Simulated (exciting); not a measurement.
## Core excitons at the F K edge of CaF2

How far do the exchange and direct terms reshape the F K edge of CaF2?

Calculated with exciting sodium; X-ray absorption, core-level Bethe-Salpeter equation, exchange and statically screened direct term, Tamm-Dancoff, all-electron LAPW+lo LDA.

## (1) The starting structure

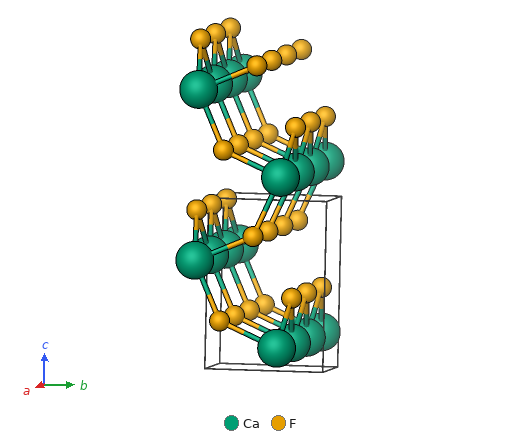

The cell as given, slightly off an axis (calcium teal, fluorine orange). 3×1×2 cells are drawn. Some periodic images of atoms are drawn too.

Coordinates:

```cif
data_structure
_symmetry_space_group_name_H-M 'Pmc2_1'
_symmetry_Int_Tables_number 26
_cell_length_a 3.5325
_cell_length_b 4.1674
_cell_length_c 5.9778
_cell_angle_alpha 90.000
_cell_angle_beta 90.000
_cell_angle_gamma 90.000
_cell_volume 88.00
loop_
_atom_site_label
_atom_site_type_symbol
_atom_site_symmetry_multiplicity
_atom_site_Wyckoff_symbol
_atom_site_fract_x
_atom_site_fract_y
_atom_site_fract_z
_atom_site_occupancy
Ca1 Ca 2 a 0.00000 0.85503 0.20191 1
F1 F 2 b 0.50000 0.91036 0.48008 1
F2 F 2 a 0.00000 0.36682 0.35101 1
```

Differences between curves are given as r.m.s. difference over r.m.s. height.

## (2) The self-consistent potential

The species files are the program's own, with muffin-tin radii set in the input.

input.xml reads:

```
<input>
  <title>CaF2</title>
  <structure speciespath="." autormt="false" epslat="1.0e-5">
    <crystal>
      <basevect>6.6754613135 0.0000000000 0.0000000000</basevect>
      <basevect>0.0000000000 7.8753183496 0.0000000000</basevect>
      <basevect>0.0000000000 0.0000000000 11.2963632517</basevect>
    </crystal>
    <species speciesfile="Ca.xml" rmt="2.454">
      <atom coord="0.0000000000 0.8550330000 0.2019110000"/>
      <atom coord="0.0000000000 0.1449670000 0.7019110000"/>
    </species>
    <species speciesfile="F.xml" rmt="1.617">
      <atom coord="0.5000000000 0.9103650000 0.4800810000"/>
      <atom coord="0.0000000000 0.3668200000 0.3510080000"/>
      <atom coord="0.0000000000 0.6331800000 0.8510080000"/>
      <atom coord="0.5000000000 0.0896350000 0.9800810000"/>
    </species>
  </structure>
  <groundstate do="fromscratch" xctype="LDA_PW" ngridk="4 4 3" rgkmax="7" gmaxvr="14" nempty="8" swidth="0.001" maxscl="100" epsengy="1e-5"/>
</input>
```

Run with:

```
OMP_NUM_THREADS=1 mpirun -n 4 exciting
```

Numbers of over 12 decimals in the logs are rounded to 6 here.

What it wrote:

```text
EXCITING SODIUM started
********************************************************************************
* Ground-state run starting from atomic densities                              *
********************************************************************************
+ Starting initialization                                                      +
[... lattice and species ...]
 Spin treatment                             :    spin-unpolarised
 Number of Bravais lattice symmetries       :       8
[...]
valence-band maximum at    9      0.5000  0.5000  0.0000
     conduction-band minimum at    1      0.0000  0.0000  0.0000
+ Self-consistent loop stopped                                                 +
 STATE.OUT is written
********************************************************************************
* Groundstate module stopped                                                   *
********************************************************************************
 Total time spent (seconds)                 :       168.09
| EXCITING SODIUM stopped                                                      =
[key lines of the parts left out:]
Total energy                               :     -1755.48980755
Fermi energy                               :         0.08786698
```

Wall time 2.8 min (4 MPI ranks of Arm Neoverse V1, shared host).

The mesh shows a gap of 5.95 eV. Core levels (Dirac, from the valence top):

```csv
atom,level,energy (eV)
Ca,1s1/2,-3926.9
Ca,2s1/2,-402.3
Ca,2p1/2,-326.2
Ca,2p3/2,-322.6
F,1s1/2,-647.1
```

## (3) A richer basis for the empty states

Each species file gets more local orbitals, built from u and its energy derivative at 0.15 Ha and u at 0.9 Ha.

input.xml is that of step 2.

SPECIES.xml, added lines reads:

```
<lo l="L">  <!-- L = 0, 1, 2 -->
  <wf matchingOrder="0" trialEnergy="0.1500" searchE="false"/>
  <wf matchingOrder="1" trialEnergy="0.1500" searchE="false"/>
  <wf matchingOrder="0" trialEnergy="0.9000" searchE="false"/>
</lo>
```

Run with:

```
OMP_NUM_THREADS=1 mpirun -n 4 exciting
```

What it wrote:

```text
EXCITING SODIUM started
********************************************************************************
* Ground-state run starting from atomic densities                              *
********************************************************************************
+ Starting initialization                                                      +
[... lattice and species ...]
 Spin treatment                             :    spin-unpolarised
 Number of Bravais lattice symmetries       :       8
[...]
valence-band maximum at    9      0.5000  0.5000  0.0000
     conduction-band minimum at    1      0.0000  0.0000  0.0000
+ Self-consistent loop stopped                                                 +
 STATE.OUT is written
********************************************************************************
* Groundstate module stopped                                                   *
********************************************************************************
 Total time spent (seconds)                 :       162.82
| EXCITING SODIUM stopped                                                      =
[key lines of the parts left out:]
Total energy                               :     -1755.49229928
Fermi energy                               :         0.08796304
```

The job ended after 2.7 min (4 MPI ranks).

Against the first ground state the total energy moves by -11 meV an atom and the gap by -0.01 eV.

## (4) Screening, kernels and BSE for F atom 4

The absorber has nearest neighbours 1 Ca at 2.22 Å, 2 Ca at 2.29 Å and 2 F at 2.71 Å (site symmetry m).

input.xml: that of step 3 with these lines changed.

```diff
@@ -19,3 +19,20 @@
   </structure>
-  <groundstate do="fromscratch" xctype="LDA_PW" ngridk="4 4 3" rgkmax="7" gmaxvr="14" nempty="8" swidth="0.001" maxscl="100" epsengy="1e-5"/>
+  <groundstate do="skip" xctype="LDA_PW" ngridk="4 4 3" rgkmax="7" gmaxvr="14" nempty="8" swidth="0.001" maxscl="100" epsengy="1e-5"/>
+  <xs xstype="BSE" ngridk="4 4 2" ngridq="4 4 2" vkloff="0.097 0.273 0.493" rgkmax="7" nempty="45" gqmax="3" lmaxapwwf="5" lmaxemat="2" broad="0.01654" tevout="true">
+    <energywindow intv="23.543 25.160" points="439"/>
+    <screening screentype="full" nempty="69"/>
+    <BSE xas="true" xasspecies="2" xasatom="2" xasedge="K" bsetype="singlet" nstlxas="1 41"/>
+    <qpointset>
+      <qpoint>0 0 0</qpoint>
+    </qpointset>
+    <plan>
+      <doonly task="xsgeneigvec"/>
+      <doonly task="writepmatxs"/>
+      <doonly task="scrgeneigvec"/>
+      <doonly task="scrwritepmat"/>
+      <doonly task="screen"/>
+      <doonly task="scrcoulint"/>
+      <doonly task="exccoulint"/>
+    </plan>
+  </xs>
 </input>
```

input.xml for the last start (plan only) reads:

```
  <plan>
    <doonly task="bse"/>
  </plan>
```

Run with:

```
OMP_NUM_THREADS=1 mpirun -n 4 exciting
OMP_NUM_THREADS=4 exciting
```

What it wrote:

```text
| EXCITING SODIUM started for task xsgeneigvec ( 301)                          =
One-shot GS runs for BSE calculations
One-shot GS runs for k+qmt/2 grids
Info(xsgeneigvec): Generating eigenvectors for Q-point      1
Info(xsgeneigvec): Generation of eigenvectors finished
| EXCITING SODIUM started for task writepmatxs ( 320)                          =
Info(writepmatxs): Momentum matrix elements finished
| EXCITING SODIUM started for task scrgeneigvec ( 401)                         =
One-shot GS runs for BSE calculations
One-shot GS runs for k+qmt/2 grids
[...]
Info(setup_bse_block): Setting up RR part of hamiltonian
Info(setup_bse_block): Singlet spin state
Info(bse): Diagonalizing RR Hamiltonian (TDA)
Info(bse): Invoking Lapack routine ZHEEVR
      2624 eigen solutions found in the interval:
         i1=       1 i2=    2624
Info(bse): Writing excition energies and oscillator strengths to text file.
Info(makespectrum_dist): Making spectrum using formula for coupling with time reversed AR basis.
Info(makespectrum_dist): Using formalism for vanishing momentum transfer.
Info(writederived): Writing quantities derived from the macroscopic dielectric function.
Info(bselauncher): Spectrum finished for iqmt=  1
Info(bselauncher): All done for BSE type singlet
```

Elapsed: 14 min, on 4 MPI ranks.

Wall time by task: xsgeneigvec 15 s, writepmatxs 6.4 s, scrgeneigvec 15 s, scrwritepmat 5.3 s, screen 4.4 min, scrcoulint 3.5 min, exccoulint 5.6 min, bse 11 s.

The F K spectrum of F atom 4 (energy from the Kohn–Sham onset, core level to the lowest empty state found on the meshes used, 652.64 eV; the ground-state mesh sets it, and the shifted mesh has its lowest transition 0.40 eV above it; Im ε scaled to the maximum of the singlet run; cut below the end of the band set):

```csv
E (eV),isotropic,ε ∥ a,ε ∥ b,ε ∥ c
-5.0,0.02,0.02,0.02,0.02
-4.0,0.04,0.04,0.03,0.04
-3.0,0.07,0.08,0.06,0.07
-2.0,0.23,0.29,0.20,0.22
-1.0,0.85,1.28,0.50,0.76
0.0,0.72,0.36,0.80,1.00
1.0,0.47,0.19,0.65,0.55
2.0,0.29,0.15,0.44,0.28
3.0,0.24,0.18,0.30,0.24
4.0,0.29,0.20,0.40,0.27
5.0,0.27,0.22,0.37,0.23
6.0,0.34,0.34,0.37,0.31
7.0,0.36,0.52,0.27,0.28
8.0,0.24,0.23,0.25,0.23
9.0,0.18,0.15,0.20,0.20
10.0,0.18,0.16,0.20,0.19
11.0,0.20,0.26,0.17,0.17
12.0,0.12,0.14,0.11,0.10
13.0,0.11,0.12,0.10,0.11
14.0,0.11,0.17,0.07,0.08
15.0,0.14,0.22,0.09,0.10
16.0,0.15,0.21,0.11,0.14
17.0,0.17,0.25,0.09,0.18
18.0,0.17,0.20,0.11,0.19
19.0,0.14,0.11,0.14,0.17
20.0,0.15,0.12,0.11,0.21
21.0,0.14,0.15,0.10,0.19
22.0,0.12,0.11,0.11,0.13
```

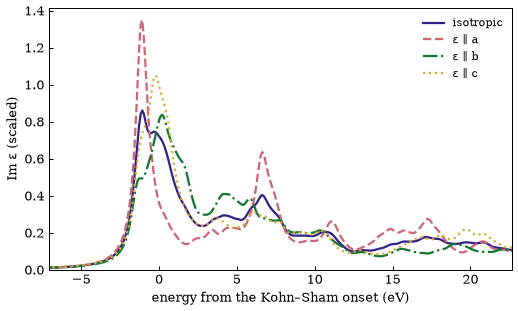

The F K edge of F atom 4.

Maxima (height): -1.1 eV (0.86), 4.2 eV (0.29), 6.6 eV (0.40), 10.7 eV (0.20) and 17.2 eV (0.18).

The Hamiltonian has 2624 rows. The lowest groups of eigenvalues and the brightest ones, on the scale above (the program counts from the shifted mesh's onset, 0.40 eV higher). Core spinors bring spin-forbidden partners, so dark means forbidden by spin or by symmetry, and the shifted mesh splits states that symmetry would keep together:

```csv
energy (eV),states within 10 meV,relative strength
-1.538,2,0.10
-1.341,2,0.36
-1.138,1,dark
-1.114,1,1.00
-1.014,2,0.23
-0.851,2,0.051
-0.279,2,0.17
-0.214,2,0.16
0.218,2,0.17
6.576,2,0.15
```

## (5) Screening, kernels and BSE for F atom 3

The absorber has 4 Ca at 2.42 Å (distorted square planar, site symmetry m). The screening of the first site is kept.

input.xml: that of step 4 with these lines changed.

```diff
@@ -21,5 +21,5 @@
   <xs xstype="BSE" ngridk="4 4 2" ngridq="4 4 2" vkloff="0.097 0.273 0.493" rgkmax="7" nempty="45" gqmax="3" lmaxapwwf="5" lmaxemat="2" broad="0.01654" tevout="true">
-    <energywindow intv="23.543 25.160" points="439"/>
+    <energywindow intv="23.554 25.171" points="439"/>
     <screening screentype="full" nempty="69"/>
-    <BSE xas="true" xasspecies="2" xasatom="2" xasedge="K" bsetype="singlet" nstlxas="1 41"/>
+    <BSE xas="true" xasspecies="2" xasatom="1" xasedge="K" bsetype="singlet" nstlxas="1 41"/>
     <qpointset>
@@ -28,7 +28,3 @@
     <plan>
-      <doonly task="xsgeneigvec"/>
       <doonly task="writepmatxs"/>
-      <doonly task="scrgeneigvec"/>
-      <doonly task="scrwritepmat"/>
-      <doonly task="screen"/>
       <doonly task="scrcoulint"/>
```

input.xml for the last start (plan only) reads:

```
  <plan>
    <doonly task="bse"/>
  </plan>
```

What it wrote:

```text
| EXCITING SODIUM started for task writepmatxs ( 320)                          =
Info(writepmatxs): Momentum matrix elements finished
| EXCITING SODIUM started for task scrcoulint ( 440)                           =
Info(scrcoulintlauncher): Setting up screened Coulomb interaction matrix W.
Info(scrcoulintlauncher): Using momentum transfer vectors from list :   1 to  1
Info(scrcoulintlauncher): Calculating screened Coulomb interaction matrix W
Info(scrcoulintlauncher): Momentum transfer list index: iqmt=  1
[...]
Info(setup_bse_block): Setting up RR part of hamiltonian
Info(setup_bse_block): Singlet spin state
Info(bse): Diagonalizing RR Hamiltonian (TDA)
Info(bse): Invoking Lapack routine ZHEEVR
      2624 eigen solutions found in the interval:
         i1=       1 i2=    2624
Info(bse): Writing excition energies and oscillator strengths to text file.
Info(makespectrum_dist): Making spectrum using formula for coupling with time reversed AR basis.
Info(makespectrum_dist): Using formalism for vanishing momentum transfer.
Info(writederived): Writing quantities derived from the macroscopic dielectric function.
Info(bselauncher): Spectrum finished for iqmt=  1
Info(bselauncher): All done for BSE type singlet
```

Wall time 9.5 min (4 MPI ranks).

Wall time by task: writepmatxs 6.8 s, scrcoulint 3.5 min, exccoulint 5.6 min, bse 11 s.

The F K spectrum of F atom 3 (energy from the Kohn–Sham onset, core level to the lowest empty state found on the meshes used, 652.94 eV; the ground-state mesh sets it, and the shifted mesh has its lowest transition 0.40 eV above it; Im ε scaled to the maximum of the singlet run; cut below the end of the band set):

```csv
E (eV),isotropic,ε ∥ a,ε ∥ b,ε ∥ c
-5.0,0.03,0.03,0.02,0.03
-4.0,0.04,0.04,0.04,0.05
-3.0,0.09,0.09,0.08,0.10
-2.0,0.34,0.26,0.34,0.43
-1.0,1.00,1.43,0.75,0.81
0.0,0.70,0.88,0.54,0.69
1.0,0.45,0.53,0.32,0.51
2.0,0.27,0.26,0.20,0.34
3.0,0.22,0.20,0.17,0.28
4.0,0.31,0.38,0.22,0.33
5.0,0.25,0.28,0.25,0.23
6.0,0.27,0.31,0.25,0.25
7.0,0.31,0.23,0.39,0.30
8.0,0.24,0.15,0.33,0.23
9.0,0.21,0.16,0.32,0.16
10.0,0.23,0.20,0.34,0.16
11.0,0.23,0.26,0.28,0.14
12.0,0.16,0.12,0.20,0.15
13.0,0.12,0.11,0.14,0.12
14.0,0.10,0.13,0.08,0.07
15.0,0.09,0.11,0.07,0.08
16.0,0.11,0.13,0.10,0.11
17.0,0.14,0.21,0.11,0.10
18.0,0.15,0.22,0.10,0.14
19.0,0.14,0.15,0.10,0.17
20.0,0.17,0.19,0.13,0.20
21.0,0.22,0.24,0.17,0.25
22.0,0.16,0.15,0.17,0.17
```

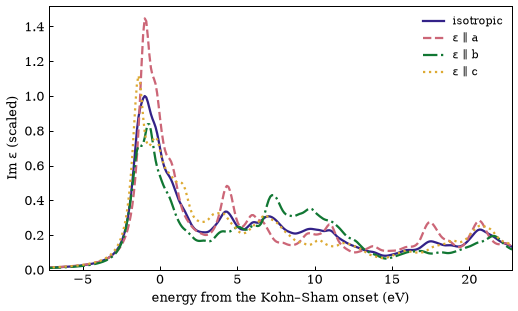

The F K edge of F atom 3.

Maxima (height): -1.0 eV (1.00), 4.2 eV (0.33), 7.0 eV (0.31), 9.7 eV (0.24), 17.6 eV (0.16) and 20.7 eV (0.23).

The Hamiltonian has 2624 rows. The lowest groups of eigenvalues and the brightest ones, on the scale above (the program counts from the shifted mesh's onset, 0.40 eV higher). Core spinors bring spin-forbidden partners, so dark means forbidden by spin or by symmetry, and the shifted mesh splits states that symmetry would keep together:

```csv
energy (eV),states within 10 meV,relative strength
-1.898,2,0.058
-1.468,1,dark
-1.454,1,0.46
-1.406,1,dark
-1.390,1,0.72
-1.008,1,dark
-0.984,1,1.00
-0.747,1,0.47
-0.307,2,0.22
-0.255,2,0.19
-0.216,2,0.24
```

## (6) Independent particles

input.xml: that of step 5 with these lines changed.

```diff
@@ -23,3 +23,3 @@
     <screening screentype="full" nempty="69"/>
-    <BSE xas="true" xasspecies="2" xasatom="1" xasedge="K" bsetype="singlet" nstlxas="1 41"/>
+    <BSE xas="true" xasspecies="2" xasatom="1" xasedge="K" bsetype="IP" nstlxas="1 41"/>
     <qpointset>
@@ -28,5 +28,3 @@
     <plan>
-      <doonly task="writepmatxs"/>
-      <doonly task="scrcoulint"/>
-      <doonly task="exccoulint"/>
+      <doonly task="bse"/>
     </plan>
```

Run with:

```
OMP_NUM_THREADS=4 exciting
```

What it wrote:

```text
| EXCITING SODIUM started for task bse ( 445)                                  =
Info(bselauncher): Init time:    0.602784
Info(bselauncher): Setting up and diagonalizing BSE Hamiltonian.
Info(bselauncher): Using momentum transfer vectors from list :   1 to  1
Info(bselauncher): Distributing qmt-points over   1 processes.
Info(bselauncher): BSE type: IP
Info(bselauncher): Momentum transfer list index: iqmt=  1
Info(bselauncher): Momentum transfer: vqmtl=   0.000   0.000   0.000
Info(bse): Inspecting occupations...
Info(setranges_modxs): Number of non-reduced k-points:       32
[...]
highest unoccupied state:  65
  Opening gap with a scissor of:      0.000/H      0.000/eV
Info(select_transitions): Number of participating transitions:    2624
Info(bse): Selecting transitions...
Info(bse):bsegap (eV):   653.340829
Info(bse): IP requested, nothing much to do
Info(bse): Writing excition energies and oscillator strengths to text file.
Info(makespectrum_dist): Making spectrum using formula for coupling with time reversed AR basis.
Info(makespectrum_dist): Using formalism for vanishing momentum transfer.
Info(writederived): Writing quantities derived from the macroscopic dielectric function.
Info(bselauncher): Spectrum finished for iqmt=  1
Info(bselauncher): All done for BSE type IP
```

Run time: 1.5 s. Hardware: 4 threads.

Maxima (height): 2.4 eV (0.43), 3.8 eV (0.58), 6.3 eV (0.31), 9.6 eV (0.34) and 13.2 eV (0.37); 3 lower ones aren't listed. Against the singlet run the r.m.s. difference is 83 %. Moving the earlier curve by +4.0 eV leaves 40 %. The highest maximum lies at 3.8 eV (0.58), against -1.0 eV (1.00).

## (7) Exchange alone

input.xml: that of step 6 with these lines changed.

```diff
@@ -23,3 +23,3 @@
     <screening screentype="full" nempty="69"/>
-    <BSE xas="true" xasspecies="2" xasatom="1" xasedge="K" bsetype="IP" nstlxas="1 41"/>
+    <BSE xas="true" xasspecies="2" xasatom="1" xasedge="K" bsetype="RPA" nstlxas="1 41"/>
     <qpointset>
```

Run with:

```
OMP_NUM_THREADS=4 exciting
```

What it wrote:

```text
| EXCITING SODIUM started for task bse ( 445)                                  =
Info(bselauncher): Init time:    0.602395
Info(bselauncher): Setting up and diagonalizing BSE Hamiltonian.
Info(bselauncher): Using momentum transfer vectors from list :   1 to  1
Info(bselauncher): Distributing qmt-points over   1 processes.
Info(bselauncher): BSE type: RPA
Info(bselauncher): Momentum transfer list index: iqmt=  1
Info(bselauncher): Momentum transfer: vqmtl=   0.000   0.000   0.000
Info(bse): Inspecting occupations...
Info(setranges_modxs): Number of non-reduced k-points:       32
[...]
Info(setup_bse_block): Setting up RR part of hamiltonian
Info(setup_bse_block): Using RPA approximation
Info(bse): Diagonalizing RR Hamiltonian (TDA)
Info(bse): Invoking Lapack routine ZHEEVR
      2624 eigen solutions found in the interval:
         i1=       1 i2=    2624
Info(bse): Writing excition energies and oscillator strengths to text file.
Info(makespectrum_dist): Making spectrum using formula for coupling with time reversed AR basis.
Info(makespectrum_dist): Using formalism for vanishing momentum transfer.
Info(writederived): Writing quantities derived from the macroscopic dielectric function.
Info(bselauncher): Spectrum finished for iqmt=  1
Info(bselauncher): All done for BSE type RPA
```

Wall time 12 s (4 threads).

Maxima (height): 2.4 eV (0.42), 3.8 eV (0.58), 6.3 eV (0.31), 9.6 eV (0.33) and 13.2 eV (0.37); 4 lower ones aren't listed. Against the independent-particle run the r.m.s. difference is 1 %.

## (8) Direct term alone

input.xml: that of step 7 with these lines changed.

```diff
@@ -23,3 +23,3 @@
     <screening screentype="full" nempty="69"/>
-    <BSE xas="true" xasspecies="2" xasatom="1" xasedge="K" bsetype="RPA" nstlxas="1 41"/>
+    <BSE xas="true" xasspecies="2" xasatom="1" xasedge="K" bsetype="triplet" nstlxas="1 41"/>
     <qpointset>
```

Run with:

```
OMP_NUM_THREADS=4 exciting
```

What it wrote:

```text
| EXCITING SODIUM started for task bse ( 445)                                  =
Info(bselauncher): Init time:    0.605795
Info(bselauncher): Setting up and diagonalizing BSE Hamiltonian.
Info(bselauncher): Using momentum transfer vectors from list :   1 to  1
Info(bselauncher): Distributing qmt-points over   1 processes.
Info(bselauncher): BSE type: triplet
Info(bselauncher): Momentum transfer list index: iqmt=  1
Info(bselauncher): Momentum transfer: vqmtl=   0.000   0.000   0.000
Info(bse): Inspecting occupations...
[...]
Info(setup_bse_block): Setting up RR part of hamiltonian
Info(setup_bse_block): Triplet spin state
Info(bse): Diagonalizing RR Hamiltonian (TDA)
Info(bse): Invoking Lapack routine ZHEEVR
      2624 eigen solutions found in the interval:
         i1=       1 i2=    2624
Info(bse): Writing excition energies and oscillator strengths to text file.
Info(makespectrum_dist): Making spectrum using formula for coupling with time reversed AR basis.
Info(makespectrum_dist): Using formalism for vanishing momentum transfer.
Info(writederived): Writing quantities derived from the macroscopic dielectric function.
Info(bselauncher): Spectrum finished for iqmt=  1
Info(bselauncher): All done for BSE type triplet
```

Wall time 12 s (4 threads).

Maxima (height): -1.0 eV (1.03), 4.2 eV (0.33), 7.0 eV (0.31), 9.7 eV (0.23) and 20.7 eV (0.23); 1 lower ones aren't listed. The spectrum differs from the singlet run by 3 % r.m.s.

(Continued in part 2 of 2.)

[Banner, clock and machine lines of the logs are left out without a mark of their own.]

[Logs are printed without paths, hosts, clocks, repeated set-up lines and the standing remarks that a program may print on its own settings, such as how far it seeks lower states.]

[Hosts, paths, dates, database ids (printed as entryN), source tags and the programs' standing remarks are cut or masked in the printed files.]
